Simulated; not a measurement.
# Phonon-limited resistivity of Sr (Fm-3m), part 2 of 3

Aim: how strongly do electrons couple to phonons in Sr (Fm-3m), and what resistivity does that give?

DFT PBE, scalar-relativistic, plane waves, PAW.

So far. Step 2 (Relaxing cell and atoms): The largest force is now zero by symmetry and the largest stress component 0.0098 GPa, small enough for phonons. The relaxed cell has a = 6.021 Å (conventional setting).

### Step 3. Resistivity: q 4×4×4, k 12×12×12, scattering 16×16×16

Phonons, couplings and the Boltzmann equation in one run.

Contents of input.yaml:

```yaml
crystal:
  lattice:
    - [0.0, 3.0105140897, 3.0105140897]
    - [3.0105140897, 0.0, 3.0105140897]
    - [3.0105140897, 3.0105140897, 0.0]
  atoms:
    - { symbol: Sr, position: [0.0, 0.0, 0.0] }
kpoints:
  mp_grid: { grid: [12, 12, 12] }
hamiltonian:
  xc: pbe
scf:
  occupations: { method: methfessel_paxton, width: 0.2 }
output:
  eigenvalues: true
phonons:
  method: dfpt
  qmesh: [4, 4, 4]
  temperatures: { t_max: 1000, t_step: 50 }
  qpath:
    path:
      - [[0.0, 0.0, 0.0], [0.5, 0.0, 0.5], [0.625, 0.25, 0.625]]
      - [[0.375, 0.375, 0.75], [0.0, 0.0, 0.0], [0.5, 0.5, 0.5], [0.5, 0.25, 0.75], [0.5, 0.0, 0.5]]
    npoints: 10
  electrical_resistivity:
    mesh: [16, 16, 16]
    temperatures: [20.0, 50.0, 80.0, 100.0, 150.0, 200.0, 273.0, 300.0, 400.0, 500.0, 600.0, 800.0]
  superconductivity: { mesh: [16, 16, 16] }
```

Command:

```console
dft run input.yaml --threads 4 --pin off --max-ram 12288MiB --backend cpu --events-out ev --progress --plain --runs-dir out
```

Numbers of over 12 decimals in the logs are rounded to 6 here.

Output:

```text
[...]
Crystal: 1 atoms, lattice volume = 54.570 Å³
Basis set: ecut = 420 eV, 1067 PW (Γ), exchange–correlation on 60×60×60 points (8 copies of the dense FFT grid, shifted against one another)
Bands: 9, of which v1, the nominal top of the filled ones, is band 5 counted from 1 (4 counted from 0)
Symmetry: 48 space group operations
k-points: 72 of 1728
[...]
SCF iter   1: F=—  HF=-3544.220074 eV  |F-HF|=—  |Δ(HF+E_count)|=         —  Δρ=1.01e-3  dr2=9.33e-4  ethr=1.77e-3  ⟨swp⟩=6.5  Hψ=5546  notcnv=0
[...]
SCF iter   8: F=-3544.220670 eV  HF=-3544.220670 eV  |F-HF|=4.55e-13  |Δ(HF+E_count)|=  1.42e-10  S|Δr|=    0.00e0  Δρ=1.05e-7  dr2=2.77e-12  ethr=1.00e-12  ⟨swp⟩=5.6  Hψ=3655  notcnv=0
SCF 1 converged in 8 iterations: F = -3544.220670 eV  dr2 = 2.77e-12
[...]
NSCF: frozen V_eff on 72 k-points
[...]
DFPT response loops at q = (0, 0, 0) (fractional): preconditioner auto → Kerker (q_TF=auto, 2.056 Å⁻¹) (partly filled bands, converged f_vac=0.000); β = 1.00, the filter's whole step (`scf.mixing.beta` (0.50) is not read by the response loops under this deck's `scf.mixing.preconditioner`; to damp them name `kerker` or `kerker_dos`, under which they read `scf.mixing.beta`, and type it under 1.00, their step now; both keys bind the ground state too); Broyden in place of MSR1
[...]
SCF iter   1: F=—  HF=-3544.220074 eV  |F-HF|=—  |Δ(HF+E_count)|=         —  Δρ=1.01e-3  dr2=9.33e-4  ethr=1.77e-3  ⟨swp⟩=6.5  Hψ=5546  notcnv=0
[...]
SCF iter   8: F=-3544.220670 eV  HF=-3544.220670 eV  |F-HF|=9.09e-13  |Δ(HF+E_count)|=  1.42e-10  S|Δr|=    0.00e0  Δρ=1.04e-7  dr2=2.76e-12  ethr=1.00e-12  ⟨swp⟩=1.7  Hψ=1999  notcnv=0
SCF 2 converged in 8 iterations: F = -3544.220670 eV  dr2 = 2.76e-12
[...]
SCF converged after 8 iterations
Stability not checked: this state was not tested for a lower state beside it, because cold or Methfessel-Paxton smearing, or corrected tetrahedra, fill the levels in a way that the test cannot read (fill_not_monotonic; see scf.lower_state_search)
Free energy (F): -3544.220670 eV
[...]
Internal energy: -3544.219517 eV  (E = F + TS)
E sigma→0 (E₀):  -3544.220382 eV
Entropy (-TS):   -0.001153 eV (-1.153 meV/atom)
Fermi energy:    5.128901 eV
[...]
--- Band table (eV; the first three rows and the last of 72) ---
[...]
--- Phonons (Γ-DFPT): 1 representative perturbation + reference (Σ response iterations 4) ---
  ASR residual: 1.205e-4 → 0.000e0 eV/Å²; symmetrization residual: 2.220e-15 eV/Å²
  ASR residual per site (eV/Å²): 1.21e-4
  Γ frequencies (cm⁻¹): 0.00 0.00 0.00
--- Phonons (arbitrary-q DFPT): 8 irreducible q on the 4×4×4 mesh ---
  q = [0.0000, 0.0000, 0.0000] (star 1, of the zone-centre solve; hermiticity 8.25e-13, symmetrization 1.84e-11): -0.00 -0.00 0.00
  q = [0.0000, 0.0000, 0.2500] (star 8, 1 solved perturbation on 936 of 1728 k-point pairs; hermiticity 2.82e-13, symmetrization 6.10e-13): 32.61 32.61 69.99
[...]
q = [0.0000, 0.2500, 0.2500] (star 6, 2 solved perturbations in 804 linear systems a pass and spin channel, the states on 510 of 1728 k-point pairs; hermiticity 3.22e-13, symmetrization 2.34e-13): 55.08 55.08 68.02
[...]
sum rule: each row above includes the acoustic sum rule's correction from the zone centre's row sums; it moved no ω² by more than (0.61 cm⁻¹)²
  mesh force constants: q→R imaginary residual 0.00e0; ASR residual 1.205e-4 → 0.000e0 eV/Å²; symmetrization residual 6.661e-16 eV/Å²
  interpolated dispersion: 62 rows × 3 modes
  density of states and harmonic sums: on the 20×20×20 q-mesh, interpolated from the force constants of a 4×4×4 supercell (no non-analytic term)
  largest difference from the sums on the solved wave vectors: F 1.49e-2 eV, S 1.89e-5 and C_V 4.01e-6 eV/K
  zero-point energy: 0.012816 eV/cell   skipped modes (ω ≤ 0): 3   left out of the sums: 1.25e-4 of the cell's modes: C_V's classical limit lies that fraction below 3 k_B per atom; for a crystal, a wire or a layer, F and S can be off by more, and a phonons.interpolated_qmesh denser along its periods is the remedy for the sampling
--- Electrical resistivity: potentials and phonons of a 4×4×4 supercell ---
  scattering by harmonic phonons alone, with no dipole-dipole term; scattering by other electrons, impurities, surfaces and spin disorder is left out, and so is spin–orbit coupling
  the resistivity is that of a variational response, whose dependence on the energy is improved iteratively
  at the Fermi level of each mesh (of a tensor a third of its trace):
           mesh   spin    states/(eV spin)  plasma energy (eV)         λ      λ_tr    ħω_log (meV)
       16×16×16                     1.1866              2.4414    0.1486    0.2088           6.582
          8×8×8                     2.0286              2.6729    0.1902    0.3599           7.211
          4×4×4                    78.1634              2.7110   21.4083   15.5416          10.360
  resistivity on the deck's mesh, µΩ·cm:
     T (K)       trace/3  mesh converged            xx            yy            zz    lowest order   relaxation time
     20.00     6.5344e-1             yes     6.5344e-1     6.5344e-1     6.5344e-1       9.8045e-1         6.3380e-1
     50.00      4.1130e0              no      4.1130e0      4.1130e0      4.1130e0        4.5751e0          3.9311e0
     80.00      7.2693e0              no      7.2693e0      7.2693e0      7.2692e0        7.9078e0          6.9728e0
    100.00      9.0675e0              no      9.0675e0      9.0675e0      9.0675e0        9.9434e0          8.7097e0
    150.00      1.2958e1              no      1.2958e1      1.2958e1      1.2957e1        1.4662e1          1.2483e1
    200.00      1.6236e1              no      1.6236e1      1.6236e1      1.6236e1        1.9001e1          1.5691e1
    273.00      2.0231e1              no      2.0231e1      2.0231e1      2.0231e1        2.4799e1          1.9651e1
    300.00      2.1532e1              no      2.1532e1      2.1532e1      2.1532e1        2.6808e1          2.0954e1
    400.00      2.5763e1              no      2.5763e1      2.5763e1      2.5763e1        3.3756e1          2.5237e1
    500.00      2.9390e1              no      2.9390e1      2.9390e1      2.9390e1        4.0178e1          2.8947e1
    600.00      3.2650e1              no      3.2650e1      3.2650e1      3.2650e1        4.6381e1          3.2300e1
    800.00      3.8536e1              no      3.8536e1      3.8536e1      3.8536e1        5.8585e1          3.8354e1
  mean free path at 20 K (of a tensor a third of its trace): 631 nm by what each carries, 419 by the Fermi surface alone
  Hall coefficient in a weak field at 20 K (a third of the trace): -1.023e-9 m³/C (as a tensor it moves by 37.8 % between the two finest meshes); by each state's relaxation time: -1.256e-9 m³/C; by a constant relaxation time: (none: it, or that of a finer mesh, parts from a neighbouring mesh's by over half of the finer one's)
[...]
the resistivity times a path that all electrons share, by the Fermi surface of the deck's mesh alone (a third of the trace): 2.740e-15 Ω·m²
  not converged in the mesh (λ; λ_tr; the resistivity at 50 K by 17.89 %; the resistivity at 80 K by 2.11 %; the resistivity at 100 K by 7.96 %; the resistivity at 150 K by 21.09 %; the resistivity at 200 K by 25.70 %; the resistivity at 273 K by 26.87 %; the resistivity at 300 K by 26.66 %; the resistivity at 400 K by 25.12 %; the resistivity at 500 K by 22.28 %; the resistivity at 600 K by 19.40 %; the resistivity  [...]
  vibrations of 64 cells: unjudged by the run; compare a larger repeat
  the changes of the potential over all sites missed a rigid shift's by 0.00 % (the site terms' by 0.07 %)
  at the force constants' own smearing the fine mesh and the k-points of their solves give squared frequencies that differ by 0.8 % of the larger at the most, at (0, 0, 0.25)
--- Superconductivity: potentials and phonons of a 4×4×4 supercell ---
           mesh         λ    ħω_log (meV)  μ* declared at (meV)
       16×16×16    0.1486           6.582                8.445
          8×8×8    0.1902           7.211                8.621
          4×4×4   21.4083          10.360               10.368
  λ by the species' shares of the modes' patterns: Sr 0.1486
  with the Fermi level up to 12.8 meV (the hardest mode) off, states and modes as they are: density of states 0.6996 to 1.3171 /eV of one spin and cell, λ 0.1147 to 0.1652
  transition temperature on the deck's mesh (K), isotropic and anisotropic, restricted to the Fermi surface (FSR) and over the full bandwidth (FBW), and the last with the density of states resolved in a narrower window:
        μ*   McMillan   Allen–Dynes      iso. FSR      iso. FBW    aniso. FSR    aniso. FBW  narrow window
      0.08      0.000         0.000    none_found    none_found    none_found    none_found     none_found
      0.10      0.000         0.000    none_found    none_found    none_found    none_found     none_found
      0.12      0.000         0.000    none_found    none_found    none_found    none_found     none_found
      0.13      0.000         0.000    none_found    none_found    none_found    none_found     none_found
      0.14          -             -    none_found    none_found    none_found    none_found     none_found
      0.16          -             -    none_found    none_found    none_found    none_found     none_found
      0.20          -             -    none_found    none_found    none_found    none_found     none_found
  none_found: no transition down to 0.1 K
  isotope coefficients −∂ln Tc/∂ln M under μ* = 0.13, the force constants as they are, of the isotropic transitions restricted to the Fermi surface and over the full bandwidth: Sr - and -
  not converged in the mesh (λ): between neighbouring meshes, the two finest first, λ moves by 27.99 % and 11157.50 % and the anisotropic transition temperature over the full bandwidth at μ* = 0.13 by nothing (neither mesh has one) and (not known); converged means that the two finest part by at most 2.00 % and 5.00 %
  vibrations of 64 cells: unjudged by the run; compare a larger repeat
[...]
```

It took 2.6 min on 4 threads of Arm Neoverse V2, shared host; peak memory 4.1 GiB; 10 min of CPU time.

The column dr2 measures how far the density is from self-consistency, as an energy; F and HF (Harris–Foulkes) agree once it is small.

Numbers from this step:

* zero point energy: 0.01282 eV/cell
* share of imaginary modes in the plain interpolation between solved wavevectors: 0
* highest frequency, solved or plainly interpolated: 103.5 cm⁻¹
* Debye temperature (second moment): 133 K
* resistivity at 300 K: 21.53 μΩ cm
* coupling constant λ: 0.1486
* density of states at the Fermi level: 1.187 states/eV a spin and cell
* log mean phonon energy ħω_log: 6.582 meV
* transport coupling constant λ_tr: 0.2088, 0.2088, 0.2088 (xx, yy, zz)
* Drude plasma energy: 2.441, 2.441, 2.441 eV (xx, yy, zz)
* resistivity times mean free path: 27.4, 27.4, 27.4 × 10⁻¹⁶ Ω m² (xx, yy, zz)
* second-moment phonon energy ħω₂: 8.445 meV
* coupling λ by branch: 0.0505, 0.0211, 0.077 (branches by rank of frequency)

The Eliashberg function α²F has structure finer than the step of the table below, so its rows give means over 1 meV, whole bins alone (the curve runs from 0.05 to 12.8 meV). Peaks (meV: height): α²F 11.6: 0.423; α²F tr 11.7: 0.388.

Table of Eliashberg function α²F by phonon energy; means over each step:

```
phonon energy (meV)      α²F   α²F tr
                  1  0.00298  0.00440
                  2  0.00981   0.0170
                  3   0.0127   0.0242
                  4   0.0167   0.0301
                  5   0.0214   0.0393
                  6   0.0333   0.0629
                  7   0.0455   0.0801
                  8   0.0486   0.0783
                  9   0.0483   0.0623
                 10   0.0789   0.0801
                 11    0.144    0.135
                 12    0.114    0.114
```

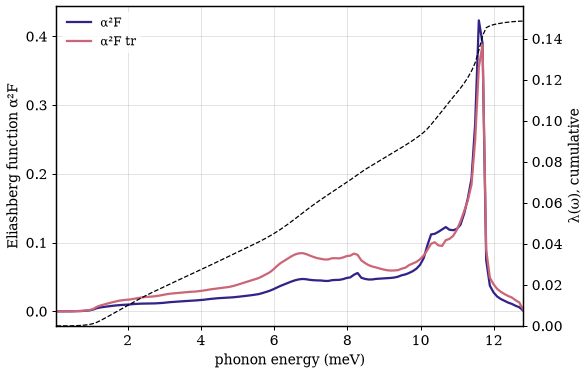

Eliashberg function α²F, plotted against phonon energy. The dashed line is the running λ.

Resistivity, by row:

```
T (K)  ρ_xx (μΩ cm)    ρ_yy    ρ_zz  ρ by Ziman's lowest order, mean  ρ by relaxation times, mean  within 2 % of the coarser mesh
   20        0.6534  0.6534  0.6534                           0.9805                       0.6338                             yes
   50         4.113   4.113   4.113                            4.575                        3.931                              no
   80         7.269   7.269   7.269                            7.908                        6.973                              no
  100         9.067   9.067   9.067                            9.943                         8.71                              no
  150         12.96   12.96   12.96                            14.66                        12.48                              no
  200         16.24   16.24   16.24                               19                        15.69                              no
  273         20.23   20.23   20.23                             24.8                        19.65                              no
  300         21.53   21.53   21.53                            26.81                        20.95                              no
  400         25.76   25.76   25.76                            33.76                        25.24                              no
  500         29.39   29.39   29.39                            40.18                        28.95                              no
  600         32.65   32.65   32.65                            46.38                         32.3                              no
  800         38.54   38.54   38.54                            58.58                        38.35                              no
```

Some states were left unconverged by the eigensolver. By its own test the run is not converged in the mesh. λ = 0.149 and 21.5 μΩ cm at 300 K. The run's own test puts 27 % between its two finest meshes on the component of the resistivity at 300 K that moves most, so it is not converged. By the run's own test λ moves by 28 % between its two finest scattering meshes.

### Step 4. Resistivity: q 4×4×4, k 16×16×16, scattering 20×20×20

The next rung changes the k mesh of the density and its response; the scattering mesh, which samples the Fermi surface.

Changes to input.yaml since step 3:

```diff
@@ -8,3 +8,3 @@
 kpoints:
-  mp_grid: { grid: [12, 12, 12] }
+  mp_grid: { grid: [16, 16, 16] }
 hamiltonian:
@@ -25,4 +25,4 @@
   electrical_resistivity:
-    mesh: [16, 16, 16]
+    mesh: [20, 20, 20]
     temperatures: [20.0, 50.0, 80.0, 100.0, 150.0, 200.0, 273.0, 300.0, 400.0, 500.0, 600.0, 800.0]
-  superconductivity: { mesh: [16, 16, 16] }
+  superconductivity: { mesh: [20, 20, 20] }
```

Output:

```text
[...]
Crystal: 1 atoms, lattice volume = 54.570 Å³
Basis set: ecut = 420 eV, 1067 PW (Γ), exchange–correlation on 60×60×60 points (8 copies of the dense FFT grid, shifted against one another)
Bands: 9, of which v1, the nominal top of the filled ones, is band 5 counted from 1 (4 counted from 0)
Symmetry: 48 space group operations
k-points: 145 of 4096
[...]
0.14          -             -    none_found    none_found    none_found    none_found     none_found
      0.16          -             -    none_found    none_found    none_found    none_found     none_found
      0.20          -             -    none_found    none_found    none_found    none_found     none_found
  none_found: no transition down to 0.1 K
[...]
vibrations of 64 cells: unjudged by the run; compare a larger repeat
[...]
[key lines of the parts left out:]
SCF converged after 8 iterations
Free energy (F): -3544.221435 eV
Fermi energy:    5.133890 eV
```

It took 4.4 min on 4 threads; peak memory 4.1 GiB; 17 min of CPU time.

This step gave:

```yaml
zero_point_energy: 0.01281 eV/cell
resistivity_at_300_k: 21.99 μΩ cm
coupling_constant_lambda: 0.1258
density_of_states_at_the_fermi_level: 0.8257 states/eV a spin and cell
log_mean_phonon_energy_omega_log: 6.706 meV
transport_coupling_constant_lambda_tr: 0.1477, 0.1477, 0.1477 (xx, yy, zz)
drude_plasma_energy: 2.404, 2.404, 2.404 eV (xx, yy, zz)
resistivity_times_mean_free_path: 27.25, 27.25, 27.25 × 10⁻¹⁶ Ω m² (xx, yy, zz)
second_moment_phonon_energy_omega: 8.466 meV
coupling_lambda_by_branch: 0.0428, 0.0189, 0.064 (branches by rank of frequency)
```

Resistivity, by row:

```
T (K)  ρ_xx (μΩ cm)    ρ_yy    ρ_zz  ρ by Ziman's lowest order, mean  ρ by relaxation times, mean  within 2 % of the coarser mesh
   20        0.6221  0.6221  0.6221                           0.8349                       0.6028                              no
   50         4.207   4.207   4.207                            4.614                        4.019                              no
   80         7.711   7.711   7.711                            8.321                        7.411                              no
  100         9.705   9.705   9.705                            10.58                         9.35                              no
  150         13.82   13.82   13.82                            15.71                        13.39                              no
  200         17.05   17.05   17.05                             20.3                        16.62                              no
  273          20.8    20.8    20.8                            26.22                        20.44                              no
  300         21.99   21.99   21.99                            28.22                        21.67                              no
  400         25.82   25.82   25.82                            34.99                        25.63                              no
  500         29.09   29.09   29.09                            41.08                        29.02                              no
  600         32.04   32.04   32.04                            46.87                        32.08                             yes
  800         37.48   37.48   37.48                            58.31                        37.71                             yes
```

Some states were left unconverged by the eigensolver. By its own test the run is not converged in the mesh. λ = 0.126 and 22.0 μΩ cm at 300 K, against 0.149 and 21.5 in the run with q 4×4×4, k 12×12×12, scattering 16×16×16 (-15.3 % and +2.1 %). The run's own test puts 11 % between its two finest meshes on the component of the resistivity at 300 K that moves most, more than that change. By the run's own test λ moves by 52 % between its two finest scattering meshes.

### Step 5. Resistivity: q 4×4×4, k 16×16×16, scattering 28×28×28

The next rung changes the scattering mesh, which samples the Fermi surface.

Changes to input.yaml since step 4:

```diff
@@ -25,4 +25,4 @@
   electrical_resistivity:
-    mesh: [20, 20, 20]
+    mesh: [28, 28, 28]
     temperatures: [20.0, 50.0, 80.0, 100.0, 150.0, 200.0, 273.0, 300.0, 400.0, 500.0, 600.0, 800.0]
-  superconductivity: { mesh: [20, 20, 20] }
+  superconductivity: { mesh: [28, 28, 28] }
```

Output:

```text
[...]
Crystal: 1 atoms, lattice volume = 54.570 Å³
Basis set: ecut = 420 eV, 1067 PW (Γ), exchange–correlation on 60×60×60 points (8 copies of the dense FFT grid, shifted against one another)
Bands: 9, of which v1, the nominal top of the filled ones, is band 5 counted from 1 (4 counted from 0)
Symmetry: 48 space group operations
k-points: 145 of 4096
[...]
0.14          -             -    none_found    none_found    none_found    none_found     none_found
      0.16          -             -    none_found    none_found    none_found    none_found     none_found
      0.20          -             -    none_found    none_found    none_found    none_found     none_found
  none_found: no transition down to 0.1 K
[...]
vibrations of 64 cells: unjudged by the run; compare a larger repeat
[...]
[key lines of the parts left out:]
SCF converged after 8 iterations
Free energy (F): -3544.221435 eV
Fermi energy:    5.133890 eV
```

It took 5.4 min on 4 threads; peak memory 4.1 GiB.

Numbers from this step:

```yaml
resistivity_at_300_k: 22.93 μΩ cm
coupling_constant_lambda: 0.1432
density_of_states_at_the_fermi_level: 1.013 states/eV a spin and cell
log_mean_phonon_energy_omega_log: 6.966 meV
transport_coupling_constant_lambda_tr: 0.169, 0.169, 0.169 (xx, yy, zz)
drude_plasma_energy: 2.247, 2.247, 2.247 eV (xx, yy, zz)
resistivity_times_mean_free_path: 28.61, 28.61, 28.61 × 10⁻¹⁶ Ω m² (xx, yy, zz)
second_moment_phonon_energy_omega: 8.759 meV
coupling_lambda_by_branch: 0.0406, 0.0199, 0.0827 (branches by rank of frequency)
```

Some states were left unconverged by the eigensolver. By its own test the run is not converged in the mesh. λ = 0.143 and 22.9 μΩ cm at 300 K, against 0.126 and 22.0 in the run with q 4×4×4, k 16×16×16, scattering 20×20×20 (+13.8 % and +4.3 %). By the run's own test λ moves by 23 % between its two finest scattering meshes.

(Continued in part 3 of 3.)

[Logs are printed without paths, hosts, clocks, repeated set-up lines and the standing remarks that a program may print on its own settings, such as how far it seeks lower states.]

[Hosts, paths, dates, database ids (printed as entryN), source tags and the programs' standing remarks are cut or masked in the printed files.]
